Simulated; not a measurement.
# W$_{3}$S: geometry relaxation

W$_{3}$S (slab, 4 atoms in the cell), computed with DFT PBE, scalar-relativistic, plane waves, PAW, no spin polarisation.

The structure derives from an entry of the Crystallography Open Database. The input holds or restrains some coordinates. Forces given for the steps count only the free coordinates.

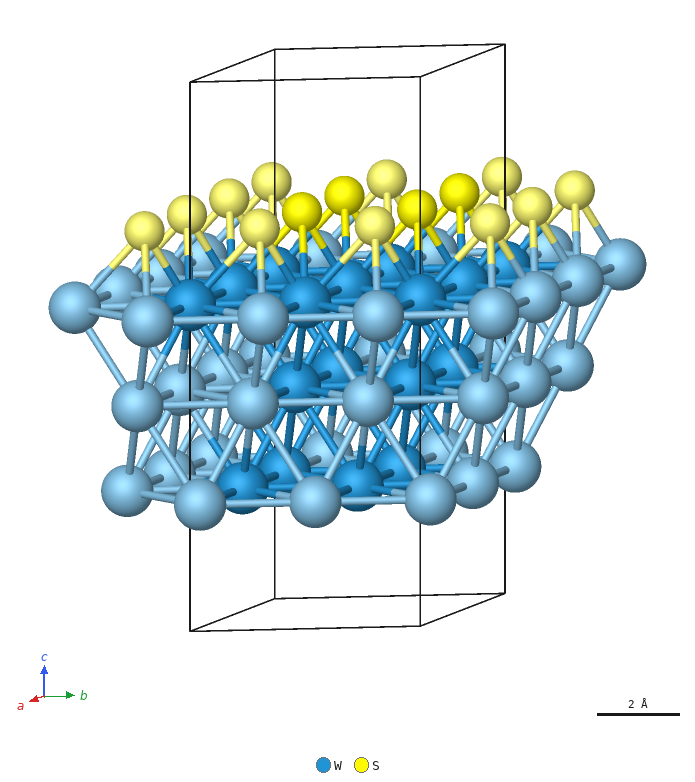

The input geometry (ball-and-stick view of the 2 × 2 repeat of the cell, with the vacuum cut short, seen slightly off an axis; neighbours outside the cell are drawn fainter). An atom can appear more than once, as a periodic image.

The input
```yaml
crystal:
  lattice:
    - [2.8545944806, 0.0, 0.0]
    - [-1.4272972403, 2.4721513377, 0.0]
    - [0.0, 0.0, 20.1971108355]
  atoms:
    - { symbol: W, position: [0.6666666667, 0.3333333333, 0.1980481284] }
    - { symbol: W, position: [0.3333333333, 0.6666666667, 0.3143337982] }
    - { symbol: W, position: [0.0, 0.0, 0.4306116309] }
    - { symbol: S, position: [0.1666666667, 0.6666666667, 0.5256444236] }
basis:
  ecutwfc: 420
kpoints:
  mp_grid: { grid: [9, 9, 1] }
hamiltonian:
  xc: pbe
scf:
  occupations: { method: gaussian, width: 0.1 }
output:
  forces: true
  eigenvalues: true
relax:
  adjacent_minimum: "off"
  f_tol: 0.025
  max_steps: 16
  constraints: [{ sites: [0, 1, 2] }, { sites: [3], fix: xy }]
efield:
  axis: 3
  dipole_correction: true
  ramp_width: 0.04
```

Machine: 1 thread of Intel Xeon @ 2.90GHz (Ice Lake), 32 GiB of memory available, shared host.

Launch command:
```bash
dft run input.yaml --threads 1 --pin off --max-ram 3072MiB --backend cpu --events-out ev --progress --plain --runs-dir out
```

Log
```
Engine: dft, x86_64-unknown-linux-gnu
Pseudopotentials: kind: paw
Pseudopotential: W, paw, valence charge 14, recommended cutoff 420 eV (normal), W.paw
Pseudopotential: S, paw, valence charge 6, recommended cutoff 420 eV (normal), S.paw
Functional definition: PBE
  parameter kappa = 0.804
  parameter beta = 0.06672455060314922
  exchange = pbe_x(kappa = kappa, mu = beta*pi^2/3)
  correlation = pbe_c(beta = beta)
Crystal: 4 atoms, lattice volume = 142.531 Å³
Basis set: ecut = 420 eV, 2791 PW (Γ), exchange–correlation on 40×40×270 points (8 copies of the dense FFT grid, shifted against one another)
Bands: 29, of which v1, the nominal top of the filled ones, is band 24 counted from 1 (23 counted from 0)
Symmetry: 1 space group operations
Space group: P1 (ITA 1), of the structure as read, at distance tolerance 5.2e-5 Å
k-points: 41 of 81 (time reversal used)
Non-local potential: W, projectors of the file, l = 0: 3, l = 1: 2, l = 2: 2, l = 3: 1
Non-local potential: S, projectors of the file, l = 0: 2, l = 1: 2, l = 2: 2
PAW form: soft (Blöchl's): semilocal exchange-correlation on the pseudo side does not see the compensation charge
PAW one-centre angular grid: W, 590 points (default); XC on 64 Gauss nodes
PAW one-centre angular grid: S, 110 points (default); XC on 64 Gauss nodes
Initial density: superposition of atomic densities (neutral atoms: chi_scale 0, normalization atom), corrected by the library's trained network
Initial wavefunctions: pseudopotential atomic-orbital guess
Functional: x = pbe(κ = 0.804, μ = 0.2195149727645171), c = pbe(β = 0.06672455060314922)
SCF iter   1: F=—  HF=-32054.134859 eV  |F-HF|=—  |Δ(HF+E_count)|=         —  Δρ=1.24e-2  dr2=5.78e0  ethr=1.77e-3  p=0.032 e·Å  D=4.00e-2 V/Å  ΔV_dip=-0.81 eV  dr2_dipole=3.08e0  V_vac-E_F(+/−)=4.50/5.31 eV  ⟨swp⟩=7.2  Hψ=6109  notcnv=0
efield: sawtooth ramp at fractional position 0.8418 (placed from the atoms, in the widest stretch of the axis that holds none; the zero of the levels goes with the place), width 0.0400; the density the first Hamiltonian is built on has a dipole p = 0.032 e·Å; the dipole correction subtracts the counter field D = 4.00e-2 V/Å, which shifts the + side's vacuum level by -0.81 eV against the − side's; the planar-averaged density in the ramp window peaks in size at 1.1e-4 e/Å³
preconditioner: auto → LDOS  [metal: Δε(μ)=0.015 eV  Ē_g=5.523 eV  σ=0.100 eV  W_gap=0.09  n_scr=14 (ndim 8)  ℏωp=15.2 eV  f_vac=0.491  D(μ)=4.65/eV (n_scr^D=14)  β→1.0]
SCF iter   2: F=—  HF=-32054.041670 eV  |F-HF|=—  |Δ(HF+E_count)|=   9.32e-2  Δρ=4.64e-3  dr2=1.30e-1  ethr=1.77e-3  p=0.016 e·Å  D=2.09e-2 V/Å  ΔV_dip=-0.42 eV  dr2_dipole=3.15e-2  V_vac-E_F(+/−)=4.65/5.08 eV  ⟨swp⟩=2.0  Hψ=1653  notcnv=0  defer=6
SCF iter   3: F=—  HF=-32054.033011 eV  |F-HF|=—  |Δ(HF+E_count)|=   8.66e-3  Δρ=1.73e-3  dr2=3.84e-2  ethr=2.70e-4  p=0.014 e·Å  D=1.83e-2 V/Å  ΔV_dip=-0.37 eV  dr2_dipole=1.46e-2  V_vac-E_F(+/−)=4.77/5.14 eV  ⟨swp⟩=2.0  Hψ=1815  notcnv=0  defer=6
SCF iter   4: F=—  HF=-32054.030963 eV  |F-HF|=—  |Δ(HF+E_count)|=   2.05e-3  Δρ=5.49e-4  dr2=1.82e-3  ethr=7.99e-5  p=0.017 e·Å  D=2.13e-2 V/Å  ΔV_dip=-0.43 eV  dr2_dipole=8.73e-4  V_vac-E_F(+/−)=4.70/5.13 eV  ⟨swp⟩=2.0  Hψ=1509  notcnv=0  defer=6
SCF iter   5: F=—  HF=-32054.030877 eV  |F-HF|=—  |Δ(HF+E_count)|=   8.55e-5  Δρ=1.90e-4  dr2=8.12e-5  ethr=3.78e-6  p=0.016 e·Å  D=2.01e-2 V/Å  ΔV_dip=-0.41 eV  dr2_dipole=3.81e-7  V_vac-E_F(+/−)=4.72/5.13 eV  ⟨swp⟩=2.1  Hψ=1683  notcnv=0  defer=6
SCF iter   6: F=-32054.030899 eV  HF=-32054.030902 eV  |F-HF|=3.39e-6  |Δ(HF+E_count)|=   2.47e-5  Δρ=6.85e-5  dr2=1.26e-5  ethr=3.26e-8  p=0.016 e·Å  D=2.07e-2 V/Å  ΔV_dip=-0.42 eV  dr2_dipole=6.15e-7  V_vac-E_F(+/−)=4.72/5.13 eV  ⟨swp⟩=10.5  Hψ=6483  notcnv=0
SCF 1 converged in 6 iterations: F = -32054.030899 eV  dr2 = 1.26e-5
  greatest PAW one-centre occupation: 1.000 electrons in one spin orbital (limit 2), on the W atom at site 0 (counted from 0), in its partial waves of l = 0
relax step   1: F+E_penalty+E_count = -32054.03089858 eV  Δ(F+E_penalty+E_count) = +0.000e0 eV  max|allowed force component| = 9.152e-1 eV/Å  Δτ_max = 0.0000 Å  (6 SCF iters, dr2 threshold 1.56e-5 eV, accepted)
Initial density: handed on by an earlier stage of this run
Initial wavefunctions: those handed on with the density
iter 1 solved again at ethr=9.27e-5 eV; its pass at ethr=3.10e-3 eV (dr2=4.45e-2 eV) is discarded
SCF iter   1: F=—  HF=-32054.072658 eV  |F-HF|=—  |Δ(HF+E_count)|=         —  Δρ=3.36e-3  dr2=5.17e-2  ethr=9.27e-5  p=0.016 e·Å  D=2.07e-2 V/Å  ΔV_dip=-0.42 eV  dr2_dipole=7.69e-3  V_vac-E_F(+/−)=4.72/5.14 eV  ⟨swp⟩=2.0  Hψ=4321  notcnv=0  defer=6
efield: sawtooth ramp at fractional position 0.8418 (handed on by an earlier solve), width 0.0400; the density the first Hamiltonian is built on has a dipole p = 0.016 e·Å; the dipole correction subtracts the counter field D = 2.07e-2 V/Å, which shifts the + side's vacuum level by -0.42 eV against the − side's; the planar-averaged density in the ramp window peaks in size at 8.0e-6 e/Å³
preconditioner: auto → LDOS  [metal: Δε(μ)=0.033 eV  Ē_g=5.553 eV  σ=0.100 eV  W_gap=0.18  n_scr=14 (ndim 8)  ℏωp=15.2 eV  f_vac=0.497  D(μ)=4.28/eV (n_scr^D=14)  β→1.0]
SCF iter   2: F=—  HF=-32054.070675 eV  |F-HF|=—  |Δ(HF+E_count)|=   1.98e-3  Δρ=2.19e-3  dr2=3.84e-2  ethr=9.27e-5  p=0.019 e·Å  D=2.44e-2 V/Å  ΔV_dip=-0.49 eV  dr2_dipole=7.10e-3  V_vac-E_F(+/−)=4.64/5.14 eV  ⟨swp⟩=2.1  Hψ=1909  notcnv=0  defer=6
SCF iter   3: F=—  HF=-32054.067265 eV  |F-HF|=—  |Δ(HF+E_count)|=   3.41e-3  Δρ=3.61e-4  dr2=4.56e-4  ethr=8.00e-5  p=0.016 e·Å  D=2.03e-2 V/Å  ΔV_dip=-0.41 eV  dr2_dipole=2.15e-5  V_vac-E_F(+/−)=4.73/5.14 eV  ⟨swp⟩=2.0  Hψ=1594  notcnv=0  defer=6
SCF iter   4: F=—  HF=-32054.067180 eV  |F-HF|=—  |Δ(HF+E_count)|=   8.54e-5  Δρ=1.01e-4  dr2=2.80e-5  ethr=1.09e-7  p=0.017 e·Å  D=2.14e-2 V/Å  ΔV_dip=-0.43 eV  dr2_dipole=4.13e-6  V_vac-E_F(+/−)=4.71/5.15 eV  ⟨swp⟩=9.2  Hψ=7592  notcnv=0
SCF iter   5: F=-32054.067180 eV  HF=-32054.067183 eV  |F-HF|=3.35e-6  |Δ(HF+E_count)|=   3.86e-6  Δρ=2.90e-5  dr2=3.78e-6  ethr=5.83e-8  p=0.017 e·Å  D=2.13e-2 V/Å  ΔV_dip=-0.43 eV  dr2_dipole=1.86e-6  V_vac-E_F(+/−)=4.72/5.15 eV  ⟨swp⟩=7.1  Hψ=4998  notcnv=0
SCF 2 converged in 5 iterations: F = -32054.067180 eV  dr2 = 3.78e-6
relax step   2: F+E_penalty+E_count = -32054.06718006 eV  Δ(F+E_penalty+E_count) = -3.628e-2 eV  max|allowed force component| = 6.246e-2 eV/Å  Δτ_max = 0.0709 Å  (5 SCF iters, dr2 threshold 5.23e-5 eV, accepted)
SCF iter   1: F=—  HF=-32054.067352 eV  |F-HF|=—  |Δ(HF+E_count)|=         —  Δρ=2.35e-4  dr2=2.17e-4  ethr=4.89e-6  p=0.017 e·Å  D=2.13e-2 V/Å  ΔV_dip=-0.43 eV  dr2_dipole=2.27e-5  V_vac-E_F(+/−)=4.72/5.15 eV  ⟨swp⟩=2.0  Hψ=2282  notcnv=0
efield: sawtooth ramp at fractional position 0.8418 (handed on by an earlier solve), width 0.0400; the density the first Hamiltonian is built on has a dipole p = 0.017 e·Å; the dipole correction subtracts the counter field D = 2.13e-2 V/Å, which shifts the + side's vacuum level by -0.43 eV against the − side's; the planar-averaged density in the ramp window peaks in size at 7.9e-6 e/Å³
preconditioner: auto → LDOS  [metal: Δε(μ)=0.020 eV  Ē_g=5.555 eV  σ=0.100 eV  W_gap=0.11  n_scr=14 (ndim 8)  ℏωp=15.2 eV  f_vac=0.496  D(μ)=4.11/eV (n_scr^D=14)  β→1.0]
SCF iter   2: F=—  HF=-32054.067340 eV  |F-HF|=—  |Δ(HF+E_count)|=   1.16e-5  Δρ=1.50e-4  dr2=1.71e-4  ethr=4.53e-7  p=0.017 e·Å  D=2.16e-2 V/Å  ΔV_dip=-0.44 eV  dr2_dipole=3.29e-5  V_vac-E_F(+/−)=4.71/5.15 eV  ⟨swp⟩=2.2  Hψ=2096  notcnv=0
SCF iter   3: F=—  HF=-32054.067327 eV  |F-HF|=—  |Δ(HF+E_count)|=   1.36e-5  Δρ=3.15e-5  dr2=3.53e-6  ethr=3.55e-7  p=0.017 e·Å  D=2.13e-2 V/Å  ΔV_dip=-0.43 eV  dr2_dipole=2.14e-7  V_vac-E_F(+/−)=4.72/5.15 eV  ⟨swp⟩=2.0  Hψ=1598  notcnv=0
SCF iter   4: F=—  HF=-32054.067324 eV  |F-HF|=—  |Δ(HF+E_count)|=   2.19e-6  Δρ=1.02e-5  dr2=3.96e-7  ethr=7.35e-9  p=0.017 e·Å  D=2.14e-2 V/Å  ΔV_dip=-0.43 eV  dr2_dipole=7.77e-8  V_vac-E_F(+/−)=4.72/5.15 eV  ⟨swp⟩=2.9  Hψ=2236  notcnv=0
SCF iter   5: F=-32054.067325 eV  HF=-32054.067325 eV  |F-HF|=2.54e-8  |Δ(HF+E_count)|=   1.20e-7  Δρ=3.23e-6  dr2=4.69e-8  ethr=2.08e-10  p=0.017 e·Å  D=2.14e-2 V/Å  ΔV_dip=-0.43 eV  dr2_dipole=2.02e-8  V_vac-E_F(+/−)=4.72/5.15 eV  ⟨swp⟩=8.4  Hψ=5898  notcnv=0
SCF 3 converged in 5 iterations: F = -32054.067325 eV  dr2 = 4.69e-8
relax step   3: F+E_penalty+E_count = -32054.06732455 eV  Δ(F+E_penalty+E_count) = -1.445e-4 eV  max|allowed force component| = 4.683e-3 eV/Å  Δτ_max = 0.0048 Å  (5 SCF iters, accepted)
```

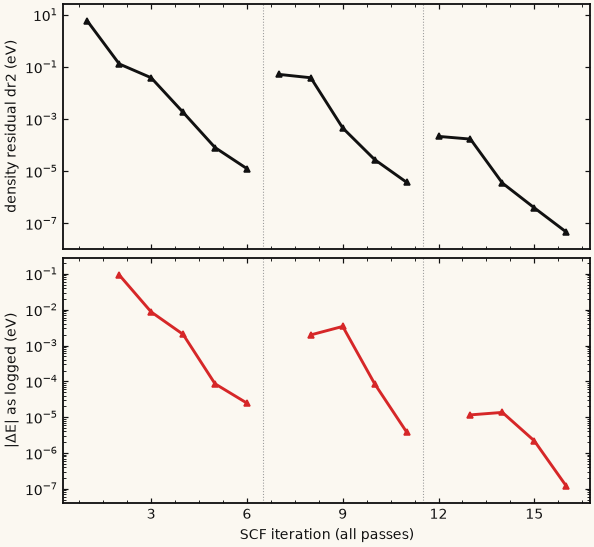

Convergence of the self-consistent field: density residual dr2 and size of the energy change against the SCF iteration. The dotted lines part the SCF passes of the relaxation: geometry steps, rejected trials and re-solves on a re-selected basis. The passes take 6, 5 and 5 iterations.

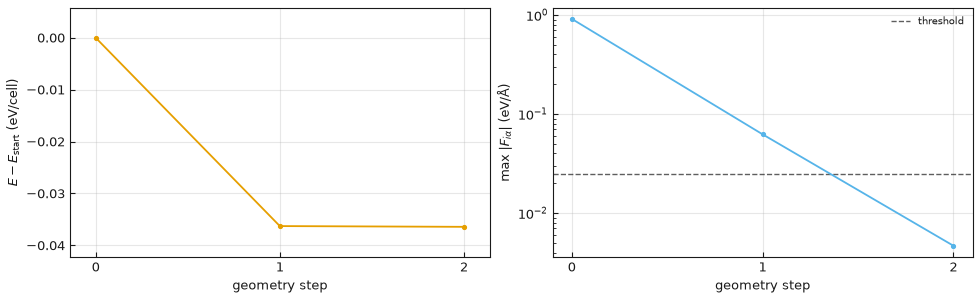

Progress of the restrained relaxation, step by step (the first geometry is step 0 here and step 1 in the log).

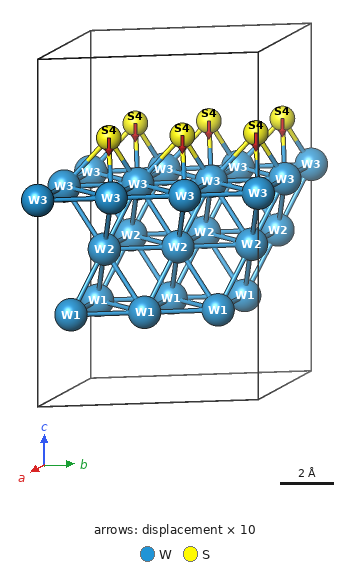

The starting structure with the displacements as red arrows, magnified 10 times (ball-and-stick view of the 2 × 3 repeat of the cell, with the vacuum cut short, seen slightly off an axis). Over 2 geometry steps the energy falls by 36.4 meV per cell of the calculation. The largest force component goes from 0.92 to 0.0047 eV/Å. S4 moves most: 0.076 Å. W stays in place. The cell doesn't change. Among the contacts that change: W3–S4 2.295 → 2.232 Å. Among the angles that change: W3–S4–W3 71.5° → 73.6°. (Atoms are counted from 1 in the order of the input.)

```
SCF converged after 5 iterations
Free energy (F): -32054.067325 eV
Harris-Foulkes:  -32054.067325 eV  (|F-HF|=2.54e-8)
Internal energy: -32054.046816 eV  (E = F + TS)
E sigma→0 (E₀):  -32054.057070 eV
Entropy (-TS):   -0.020509 eV (-5.127 meV/atom)
Fermi energy:    5.802512 eV
Dipole field:    D = 0.021648 V/Å  (p = 0.017051 e·Å, saw-weighted, corrected)
Work function:   Φ+ = 4.7180 eV   Φ− = 5.1553 eV
Levels:          The Fermi level and band energies are counted from a zero that moves with the ramp; work functions are not
--- Per-component energies (eV) ---
  E_band       = -940.714582
  E_kinetic    = 1453.531647
  E_local      = -38324.799980  (includes V_loc(G=0)·N_el)
  E_nonlocal   = 31.980890
  E_hartree    = 18539.156530
  E_xc         = -895.377013
  E_vxc        = -800.476923  (∫ρ·V_xc dr)
  E_paw        = -26287.694665  (= ΣΔE_a)
  E_vpaw       = -379.738573  (= ΣTr[D̂ρ^β])
  E_aug_tail   = -0.000166  (compensation charges beyond the density's cutoff)
  E_efield     = 0.000185  (sawtooth field / dipole correction)
  E_vefield    = 0.453040  (∫n·V_field dr)
  E_ewald      = 13429.155756
  E_smearing   = -0.020509  (= −TS)
  E_closure    = -0.000000  (closes the sum)
  Σ components = -32054.067325   (vs F -32054.067325, Δ=0.00e0)
--- Forces (eV/Å), atoms counted from 1 ---
  atom   1  W     -0.00981166     0.03316775    -0.19131147
  atom   2  W     -0.22094907     0.09194896     0.02730356
  atom   3  W     -2.03066544     0.63592077     0.15933345
  atom   4  S      2.26143182    -0.76104001     0.00468291
  max |Σ_I F_I| component: 8.45e-6 eV/Å
--- Band table (eV; the first three rows and the last of 41) ---
  k-point 0: bands = ["-68.1121", "-67.8997", "-67.8507", "-32.7305", "-32.3753", "-31.9505", "-31.9288", "-31.8830", "-31.6670", "-31.6638", "-31.5715", "-31.5616", "-9.9195", "-2.5413", "-1.3099", "0.0118", "2.1870", "4.1610", "4.4978", "4.6474", "4.8515", "5.3062", "5.3424", "5.6699", "5.7499", "5.9487", "6.1537", "7.7557", "7.8398"]
  k-point 1: bands = ["-68.1035", "-67.8905", "-67.8441", "-32.7000", "-32.3683", "-32.0451", "-31.9765", "-31.8899", "-31.7551", "-31.6929", "-31.6653", "-31.5867", "-9.6894", "-2.0994", "-0.8984", "0.4659", "2.2195", "3.5681", "4.0295", "4.5451", "4.9335", "5.1538", "5.3123", "5.6597", "5.7555", "5.9812", "6.2009", "7.2665", "7.7134"]
  k-point 2: bands = ["-68.0817", "-67.8666", "-67.8276", "-32.6244", "-32.3962", "-32.2774", "-32.0432", "-32.0333", "-31.9291", "-31.8359", "-31.7584", "-31.6409", "-9.0405", "-0.9773", "0.0170", "1.2185", "1.8948", "2.7022", "3.2073", "3.9247", "4.3774", "4.6933", "5.3049", "5.7941", "6.1396", "6.4932", "6.8358", "7.3353", "7.5392"]
  k-point 40: bands = ["-68.0445", "-67.8231", "-67.8021", "-32.7444", "-32.5758", "-32.4070", "-32.3207", "-32.1779", "-32.1049", "-31.9444", "-31.8865", "-31.7854", "-7.4878", "-0.8525", "0.5969", "1.1294", "1.6238", "2.0844", "2.7750", "3.6856", "3.8925", "4.8390", "5.0228", "5.7151", "6.2147", "6.8475", "7.7522", "8.2745", "9.2000"]
--- Relaxed structure (3 steps of the walk, 3 accepted, 0 SCFs on fresh bases) ---
  F+E_penalty+E_count = -32054.06732455 eV   max|allowed force component| = 4.683e-3 eV/Å
  atoms:
    - { symbol: W, position: [0.6666666667000001, 0.33333333330000003, 0.1980481284] }
    - { symbol: W, position: [0.33333333330000003, 0.6666666667000001, 0.31433379820000007] }
    - { symbol: W, position: [0.0, 0.0, 0.43061163090000004] }
    - { symbol: S, position: [0.16666666670000002, 0.6666666667000001, 0.5218959930604583] }
```

Trajectory as extended XYZ (Å, eV, eV/Å), 3 frames, from step=1 to step=3
```
4
Lattice="2.8546 0.0000 0.0000 -1.4273 2.4722 0.0000 0.0000 0.0000 20.1971" Properties=species:S:1:pos:R:3:forces:R:3 step=1 energy=-32054.03090
W     1.4273    0.8240    4.0000   -0.0073   0.0254  -0.1595
W     0.0000    1.6481    6.3486   -0.2067   0.0704   0.1006
W     0.0000    0.0000    8.6971   -1.4939   0.4409   0.9736
S    -0.4758    1.6481   10.6165    1.7078  -0.5366  -0.9152
4
Lattice="2.8546 0.0000 0.0000 -1.4273 2.4722 0.0000 0.0000 0.0000 20.1971" Properties=species:S:1:pos:R:3:forces:R:3 step=2 energy=-32054.06718
W     1.4273    0.8240    4.0000   -0.0097   0.0327  -0.1892
W     0.0000    1.6481    6.3486   -0.2202   0.0906   0.0316
W     0.0000    0.0000    8.6971   -1.9923   0.6210   0.2199
S    -0.4758    1.6481   10.5456    2.2223  -0.7444  -0.0625
4
Lattice="2.8546 0.0000 0.0000 -1.4273 2.4722 0.0000 0.0000 0.0000 20.1971" Properties=species:S:1:pos:R:3:forces:R:3 step=3 energy=-32054.06732
W     1.4273    0.8240    4.0000   -0.0098   0.0332  -0.1913
W     0.0000    1.6481    6.3486   -0.2209   0.0919   0.0273
W     0.0000    0.0000    8.6971   -2.0307   0.6359   0.1593
S    -0.4758    1.6481   10.5408    2.2614  -0.7610   0.0047
```

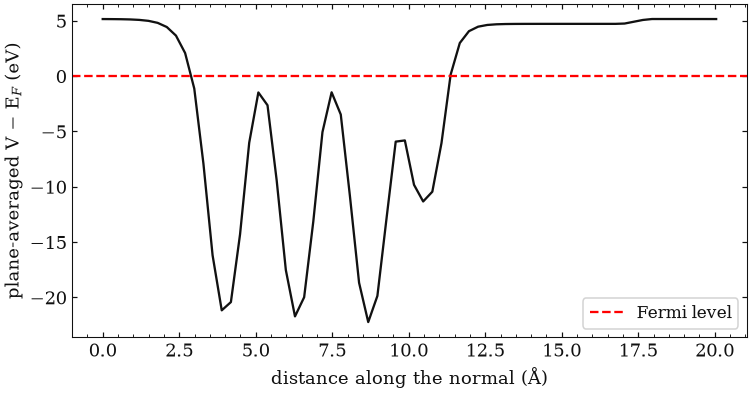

Plane average of the electrostatic potential energy of an electron across the cell, from the Fermi level. The vacuum level lies 4.72 eV above the Fermi level on the upper side and 5.16 eV on the lower.

Summary

| quantity | value |
| --- | --- |
| outcome | converged under the restraints of the input |
| electrons treated | 48 |
| free energy | −32054.0673 eV |
| work function, top face | 4.72 eV |
| work function, bottom face | 5.16 eV |
| Fermi energy | 5.803 eV |
| gap on the k-point mesh | none (metallic) |
| final volume | 142.53 Å³ |
| work function (upper face) | 4.72 eV |
| largest force (length of the vector) at the end, held atoms and coordinates included | 2.386 eV/Å |
| wall time | 35 s |
| peak memory | 0.49 GiB |

Spin–orbit coupling is left out, which matters for W.
